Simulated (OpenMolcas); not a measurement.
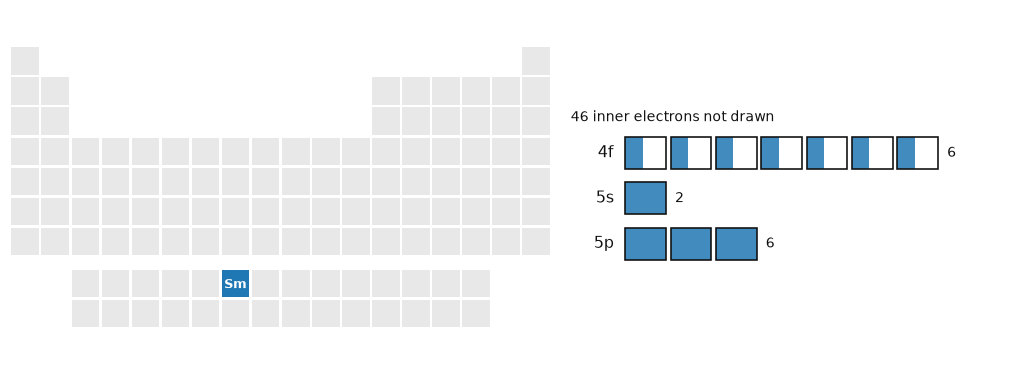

Left, the place of samarium in the periodic table; right, the outer shells of the leading configuration of the lowest level: a box for each of the 2l + 1 orbitals, shaded by the share of the shell that is filled, with the electron count at the right.

# Sm²⁺: multiconfigurational calculation (part 1 of 2)

- system: Sm²⁺, among 7 point charges of −2 e at 2.85 Å, pentagonal bipyramid (D5h), axial distortion 1.02, whose field is part of the energies.
- method: state-averaged CASSCF, active space 6 electrons in the shell 4f, basis ANO-RCC-VDZP, DKH2 scalar Hamiltonian, spin-orbit coupling by RASSI with atomic mean-field integrals (OpenMolcas)

### The input
```
&GATEWAY
Coord
1

Sm 0.0 0.0 0.0
Basis=ANO-RCC-VDZP
Group=NoSym
NoMove
AngMom=0.0 0.0 0.0
AMFI
XField
7 Angstrom 0
2.850000 0.000000 0.000000 -2.000000
0.880698 2.710511 0.000000 -2.000000
-2.305698 1.675188 0.000000 -2.000000
-2.305698 -1.675188 0.000000 -2.000000
0.880698 -2.710511 0.000000 -2.000000
0.000000 0.000000 2.907000 -2.000000
0.000000 0.000000 -2.907000 -2.000000
&SEWARD
&RASSCF
FileOrb=start.orb
Symmetry=1
Spin=7
nActEl=6 0 0
Inactive=27
Ras2=7
CIRoot=7 7 1
SDav=7
CIMx=300
Iter=120 100
PrWF=0.3
OrbListing=Nothing
MaxOrb=0
>>> COPY $Project.JobIph JOB001
&RASSCF
FileOrb=start.orb
Symmetry=1
Spin=5
nActEl=6 0 0
Inactive=27
Ras2=7
CIRoot=140 140 1
SDav=140
CIMx=300
Iter=120 100
PrWF=0.3
OrbListing=Nothing
MaxOrb=0
CIOnly
>>> COPY $Project.JobIph JOB002
&RASSCF
FileOrb=start.orb
Symmetry=1
Spin=3
nActEl=6 0 0
Inactive=27
Ras2=7
CIRoot=162 162 1
SDav=588
CIMx=300
Iter=120 100
PrWF=0.3
OrbListing=Nothing
MaxOrb=0
CIOnly
>>> COPY $Project.JobIph JOB003
&RASSCF
FileOrb=start.orb
Symmetry=1
Spin=1
nActEl=6 0 0
Inactive=27
Ras2=7
CIRoot=162 162 1
SDav=490
CIMx=300
Iter=120 100
PrWF=0.3
OrbListing=Nothing
MaxOrb=0
CIOnly
>>> COPY $Project.JobIph JOB004
&RASSI
NrOfJobIphs=3 7 86 76
1 2 3 4 5 6 7
1 2 3 4 5 6 7 8 9 10 11 12 13 14 15 16 17 18 19 20 21 22 23 24 25 26 27
28 29 30 31 32 33 34 35 36 37 38 39 40 41 42 43 44 45 46 47 48 49 50 51
52 53 54 55 56 57 58 59 60 61 62 63 64 65 66 67 68 69 70 71 72 73 74 75
76 77 78 79 80 81 82 83 84 85 86
1 2 3 4 5 6 7 8 9 10 11 12 13 14 15 16 17 18 19 20 21 22 23 24 25 26 27
28 29 30 31 32 33 34 35 36 37 38 39 40 41 42 43 44 45 46 47 48 49 50 51
52 53 54 55 56 57 58 59 60 61 62 63 64 65 66 67 68 69 70 71 72 73 74 75
76
IphNames
JOB001
JOB002
JOB003
EJob
SpinOrbit
DIPRint=1.0
SOCoupling=1000.0
Subsets=2
Property=9
'ANGMOM' 1 'ANGMOM' 2 'ANGMOM' 3 'MLTPL  1' 1 'MLTPL  1' 2 'MLTPL  1' 3
'AMFI' 1 'AMFI' 2 'AMFI' 3
SOProperty=3
'ANGMOM' 1 'ANGMOM' 2 'ANGMOM' 3
```

The file start.orb holds starting orbitals from an earlier step. A driver script formed the levels outside the program, from RASSI's spin-orbit matrix and the active-space energies, averaged over the components of each term or state.

Run as:
```bash
OMP_NUM_THREADS=1 MOLCAS_MEM=2252 MOLCAS_PROJECT=a pymolcas a.inp > a.log  # once for each step of the input, in one work folder
```

### The program's output (extracts)
```
--- SEWARD ---
Basis set label: SM.ANO-RCC...7S6P4D2F1G.

      Electronic valence basis set:
      ------------------
      Associated Effective Charge  62.000000 au
      Associated Actual Charge     62.000000 au
      Nuclear Model: Point charge

      Shell  nPrim  nBasis  Cartesian Spherical Contaminant
         s      25       7        X
         p      22       6        X
         d      15       4                 X
         f      11       2                 X
         g       4       1                 X
                  Relativistic Douglas-Kroll-Hess integrals:
                    - DKH order of Hamiltonian: 2
                    - DKH order of Properties : 0
                  Atomic mean-field integrals
--- RASSCF ---
Wave function specifications:
      -----------------------------

      Number of closed shell electrons          54
      Number of electrons in active shells       6
      Max number of holes in RAS1 space          0
      Max nr of electrons in RAS3 space          0
      Number of inactive orbitals               27
      Number of active orbitals                  7
      Number of secondary orbitals              34
      Spin quantum number                      3.0
      State symmetry                             1
Orbital specifications:
      -----------------------

      Symmetry species                           1
                                                 a
      Frozen orbitals                            0
      Inactive orbitals                         27
      Active orbitals                            7
      RAS1 orbitals                              0
      RAS2 orbitals                              7
      RAS3 orbitals                              0
      Secondary orbitals                        34
      Deleted orbitals                           0
      Number of basis functions                 68
      Number of CSFs                             7
      Number of root(s) required                 7
      Iter CI   SX   CI       RASSCF       Energy    max ROT     max BLB   max BLB  Level Ln srch  Step   QN
          iter iter root      energy       change     param      element    value   shift minimum  type update
 Nr of preliminary CI iterations:   1
      Total energies have been shifted. Add               -10000.00 au
        1   1    9    0  -423.04237366    0.00E+00  -2.38E-02   27  42 1  6.30E-02*  0.74   0.00    SX    NO
        2   1    8    0  -423.04837216   -6.00E-03* -1.18E-02   18  42 1  3.48E-02*  0.64   0.00    SX    NO
        3   1    9    0  -423.04986284   -1.49E-03*  7.16E-03   23  52 1  1.76E-02*  0.69   0.00    SX    NO
        4   1    8    0  -423.05034764   -4.85E-04*  3.77E-03   18  42 1  1.07E-02*  0.66   0.00    SX    NO
        5   1    8    0  -423.05049484   -1.47E-04* -1.40E-03   18  42 1 -5.82E-03*  0.68   0.65    QN   YES
        6   1    7    0  -423.05056388   -6.90E-05* -8.31E-04   26  38 1  8.26E-04*  0.67   1.06    QN   YES
        7   1    7    0  -423.05056685   -2.97E-06* -1.01E-03   26  38 1  4.28E-04*  0.67   2.23    LS   YES
        8   1    6    0  -423.05056814   -1.29E-06*  5.59E-04   27  42 1 -4.58E-04*  0.67   1.00    QN   YES
        9   1    6    0  -423.05056897   -8.31E-07*  4.62E-04   26  38 1 -2.13E-04*  0.67   1.83    LS   YES
       10   1    6    0  -423.05056919   -2.14E-07* -2.72E-04   26  38 1 -3.41E-04*  0.67   1.00    QN   YES
       11   1    6    0  -423.05056940   -2.17E-07* -2.74E-04   26  38 1 -1.73E-04*  0.67   2.01    LS   YES
       12   1    5    0  -423.05056948   -7.31E-08*  9.45E-06   26  55 1 -3.09E-05   0.67   1.00    QN   YES
       13   1    4    0  -423.05056948   -1.35E-09   8.15E-06   24  35 1  1.11E-05   0.67   1.59    QN   YES
      Convergence after 13 iterations
       14   1    4    0  -423.05056948   -2.36E-10   8.15E-06   27  39 1  1.43E-06   0.67   1.59    QN   YES
      Natural orbitals and occupation numbers for root  1
      sym 1:   1.000000   1.000000   1.000000   1.000000   1.000000   1.000000  -0.000000
      Natural orbitals and occupation numbers for root  2
      sym 1:  -0.000000   1.000000   1.000000   1.000000   1.000000   1.000000   1.000000
      Natural orbitals and occupation numbers for root  3
      sym 1:   1.000000   1.000000   1.000000  -0.000000   1.000000   1.000000   1.000000
::    RASSCF root number  1 Total energy: -10423.05286501
::    RASSCF root number  2 Total energy: -10423.05286501
::    RASSCF root number  3 Total energy: -10423.04980342
::    RASSCF root number  4 Total energy: -10423.04968941
::    RASSCF root number  5 Total energy: -10423.04968941
::    RASSCF root number  6 Total energy: -10423.04953704
::    RASSCF root number  7 Total energy: -10423.04953704
--- RASSCF ---
Wave function specifications:
      -----------------------------

      Number of closed shell electrons          54
      Number of electrons in active shells       6
      Max number of holes in RAS1 space          0
      Max nr of electrons in RAS3 space          0
      Number of inactive orbitals               27
      Number of active orbitals                  7
      Number of secondary orbitals              34
      Spin quantum number                      2.0
      State symmetry                             1
Orbital specifications:
      -----------------------

      Symmetry species                           1
                                                 a
      Frozen orbitals                            0
      Inactive orbitals                         27
      Active orbitals                            7
      RAS1 orbitals                              0
      RAS2 orbitals                              7
      RAS3 orbitals                              0
      Secondary orbitals                        34
      Deleted orbitals                           0
      Number of basis functions                 68
      Number of CSFs                           140
      Number of root(s) required               140
      Iter CI   SX   CI       RASSCF       Energy    max ROT     max BLB   max BLB  Level Ln srch  Step   QN
          iter iter root      energy       change     param      element    value   shift minimum  type update
 Nr of preliminary CI iterations:   1
        1   1    0    0-10422.85039131    0.00E+00   0.00E+00   28  53 1 -1.79E-02*  0.00   0.00    SX    NO
      Natural orbitals and occupation numbers for root  1
      sym 1:   0.764896   0.903487   0.907492   0.920103   0.903490   0.835745   0.764787
      Natural orbitals and occupation numbers for root  2
      sym 1:   0.764787   0.903490   0.835745   0.920103   0.903487   0.907492   0.764896
      Natural orbitals and occupation numbers for root  3
      sym 1:   0.907640   0.788935   0.885454   0.759769   0.819821   0.914403   0.923979
::    RASSCF root number  1 Total energy: -10422.95221894
::    RASSCF root number  2 Total energy: -10422.95221894
::    RASSCF root number  3 Total energy: -10422.95196555
::    RASSCF root number  4 Total energy: -10422.95196555
::    RASSCF root number  5 Total energy: -10422.95135787
::    RASSCF root number  6 Total energy: -10422.93832594
::    RASSCF root number  7 Total energy: -10422.93832185
::    RASSCF root number  8 Total energy: -10422.93821235
::    RASSCF root number  9 Total energy: -10422.93821235
::    RASSCF root number 10 Total energy: -10422.93809041
::    RASSCF root number 11 Total energy: -10422.93809041
::    RASSCF root number 12 Total energy: -10422.93769961
::    RASSCF root number 13 Total energy: -10422.93769961
::    RASSCF root number 14 Total energy: -10422.93752257
::    RASSCF root number 15 Total energy: -10422.93752257
::    RASSCF root number 16 Total energy: -10422.93730860
::    RASSCF root number 17 Total energy: -10422.93730860
::    RASSCF root number 18 Total energy: -10422.93702900
::    RASSCF root number 19 Total energy: -10422.93702900
::    RASSCF root number 20 Total energy: -10422.93692813
::    RASSCF root number 21 Total energy: -10422.93597653
::    RASSCF root number 22 Total energy: -10422.93597653
::    RASSCF root number 23 Total energy: -10422.93358170
::    RASSCF root number 24 Total energy: -10422.93358170
::    RASSCF root number 25 Total energy: -10422.93216675
::    RASSCF root number 26 Total energy: -10422.93216675
::    RASSCF root number 27 Total energy: -10422.93203520
::    RASSCF root number 28 Total energy: -10422.93196071
::    RASSCF root number 29 Total energy: -10422.93196070
::    RASSCF root number 30 Total energy: -10422.93185173
--- RASSCF ---
Wave function specifications:
      -----------------------------

      Number of closed shell electrons          54
      Number of electrons in active shells       6
      Max number of holes in RAS1 space          0
      Max nr of electrons in RAS3 space          0
      Number of inactive orbitals               27
      Number of active orbitals                  7
      Number of secondary orbitals              34
      Spin quantum number                      1.0
      State symmetry                             1
Orbital specifications:
      -----------------------

      Symmetry species                           1
                                                 a
      Frozen orbitals                            0
      Inactive orbitals                         27
      Active orbitals                            7
      RAS1 orbitals                              0
      RAS2 orbitals                              7
      RAS3 orbitals                              0
      Secondary orbitals                        34
      Deleted orbitals                           0
      Number of basis functions                 68
      Number of CSFs                           588
      Number of root(s) required               162
      Iter CI   SX   CI       RASSCF       Energy    max ROT     max BLB   max BLB  Level Ln srch  Step   QN
          iter iter root      energy       change     param      element    value   shift minimum  type update
 Nr of preliminary CI iterations:   1
        1   1    0    0-10422.84414028    0.00E+00   0.00E+00   32  57 1 -1.95E-02*  0.00   0.00    SX    NO
      Natural orbitals and occupation numbers for root  1
      sym 1:   0.841475   0.864012   0.865913   0.857200   0.864012   0.865913   0.841475
      Natural orbitals and occupation numbers for root  2
      sym 1:   0.836536   0.870995   0.868278   0.851671   0.865709   0.870301   0.836510
      Natural orbitals and occupation numbers for root  3
      sym 1:   0.836510   0.865709   0.868278   0.851671   0.870995   0.870301   0.836536
::    RASSCF root number  1 Total energy: -10422.86857256
::    RASSCF root number  2 Total energy: -10422.86850298
::    RASSCF root number  3 Total energy: -10422.86850298
::    RASSCF root number  4 Total energy: -10422.86435784
::    RASSCF root number  5 Total energy: -10422.86432192
::    RASSCF root number  6 Total energy: -10422.86432192
::    RASSCF root number  7 Total energy: -10422.86421606
::    RASSCF root number  8 Total energy: -10422.86421606
::    RASSCF root number  9 Total energy: -10422.86404669
::    RASSCF root number 10 Total energy: -10422.86404669
::    RASSCF root number 11 Total energy: -10422.86382674
::    RASSCF root number 12 Total energy: -10422.86382674
::    RASSCF root number 13 Total energy: -10422.86357826
::    RASSCF root number 14 Total energy: -10422.86357685
::    RASSCF root number 15 Total energy: -10422.86332432
::    RASSCF root number 16 Total energy: -10422.86332432
::    RASSCF root number 17 Total energy: -10422.86307612
::    RASSCF root number 18 Total energy: -10422.86307612
::    RASSCF root number 19 Total energy: -10422.86281012
::    RASSCF root number 20 Total energy: -10422.86281012
::    RASSCF root number 21 Total energy: -10422.86251056
::    RASSCF root number 22 Total energy: -10422.86251056
::    RASSCF root number 23 Total energy: -10422.86224727
::    RASSCF root number 24 Total energy: -10422.86224726
::    RASSCF root number 25 Total energy: -10422.86214673
::    RASSCF root number 26 Total energy: -10422.86214673
::    RASSCF root number 27 Total energy: -10422.85987869
::    RASSCF root number 28 Total energy: -10422.85987869
::    RASSCF root number 29 Total energy: -10422.85983579
::    RASSCF root number 30 Total energy: -10422.85983326
--- RASSCF ---
Wave function specifications:
      -----------------------------

      Number of closed shell electrons          54
      Number of electrons in active shells       6
      Max number of holes in RAS1 space          0
      Max nr of electrons in RAS3 space          0
      Number of inactive orbitals               27
      Number of active orbitals                  7
      Number of secondary orbitals              34
      Spin quantum number                      0.0
      State symmetry                             1
Orbital specifications:
      -----------------------

      Symmetry species                           1
                                                 a
      Frozen orbitals                            0
      Inactive orbitals                         27
      Active orbitals                            7
      RAS1 orbitals                              0
      RAS2 orbitals                              7
      RAS3 orbitals                              0
      Secondary orbitals                        34
      Deleted orbitals                           0
      Number of basis functions                 68
      Number of CSFs                           490
      Number of root(s) required               162
      Iter CI   SX   CI       RASSCF       Energy    max ROT     max BLB   max BLB  Level Ln srch  Step   QN
          iter iter root      energy       change     param      element    value   shift minimum  type update
 Nr of preliminary CI iterations:   1
        1   1    0    0-10422.79698551    0.00E+00   0.00E+00   32  57 1 -2.36E-02*  0.00   0.00    SX    NO
      Natural orbitals and occupation numbers for root  1
      sym 1:   0.845792   0.863249   0.864734   0.852450   0.863249   0.864734   0.845792
      Natural orbitals and occupation numbers for root  2
      sym 1:   0.621489   0.718426   1.102025   1.116113   0.718433   1.102025   0.621489
      Natural orbitals and occupation numbers for root  3
      sym 1:   0.438460   0.778925   1.082155   1.166353   0.984674   0.999893   0.549541
::    RASSCF root number  1 Total energy: -10422.83076923
::    RASSCF root number  2 Total energy: -10422.82796014
::    RASSCF root number  3 Total energy: -10422.82792016
::    RASSCF root number  4 Total energy: -10422.82792016
::    RASSCF root number  5 Total energy: -10422.82780120
::    RASSCF root number  6 Total energy: -10422.82780120
::    RASSCF root number  7 Total energy: -10422.82760663
::    RASSCF root number  8 Total energy: -10422.82760663
::    RASSCF root number  9 Total energy: -10422.82734317
::    RASSCF root number 10 Total energy: -10422.82734317
::    RASSCF root number 11 Total energy: -10422.82702487
::    RASSCF root number 12 Total energy: -10422.82701983
::    RASSCF root number 13 Total energy: -10422.82666194
::    RASSCF root number 14 Total energy: -10422.82666194
::    RASSCF root number 15 Total energy: -10422.82628685
::    RASSCF root number 16 Total energy: -10422.82628685
::    RASSCF root number 17 Total energy: -10422.82592973
::    RASSCF root number 18 Total energy: -10422.82592973
::    RASSCF root number 19 Total energy: -10422.82576245
::    RASSCF root number 20 Total energy: -10422.82576245
::    RASSCF root number 21 Total energy: -10422.82563342
::    RASSCF root number 22 Total energy: -10422.82563342
::    RASSCF root number 23 Total energy: -10422.82547184
::    RASSCF root number 24 Total energy: -10422.82547184
::    RASSCF root number 25 Total energy: -10422.82545643
::    RASSCF root number 26 Total energy: -10422.82545643
::    RASSCF root number 27 Total energy: -10422.82162925
::    RASSCF root number 28 Total energy: -10422.82162925
::    RASSCF root number 29 Total energy: -10422.82158816
::    RASSCF root number 30 Total energy: -10422.82158816
```

(Continued in part 2.) Outcome of the run: converged.

Run time: the OpenMolcas run behind this took 3 min on one thread of Intel Xeon Platinum 8375C (Ice Lake). The host was shared with other jobs, which can slow a run.
